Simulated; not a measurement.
# Which axis? Three views of Se

Se (space group R3̄m, No. 166), with a = 4.282 Å and c = 9.729 Å. This is the relaxed structure, by PBEsol.

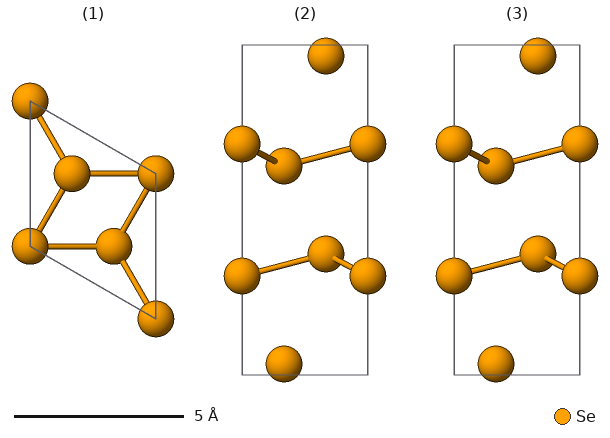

## Read from the plot

1. Which panel looks down c?

## Answers

1. Panel (1). Down c the outline of a hexagonal cell is a rhombus with angles of 60° and 120°, 4.28 Å on a side. The other two show rectangles of 3.71 by 9.73 Å, since a and b make an angle of 120° and so one of them is seen foreshortened.

Atoms that lie behind one another merge in such a view: the 12 balls drawn show at 8 places down a, 8 places down b and 6 places down c.

This is not the usual form of Se, which has the space group P3₁21.

Cost of the run (cell relaxation, PBEsol, Se, 2 atoms, k-mesh 12×12×12, cutoff 420 eV): 7.7 s of wall time on 4 threads of Intel Xeon Platinum 8488C (Sapphire Rapids), shared host.
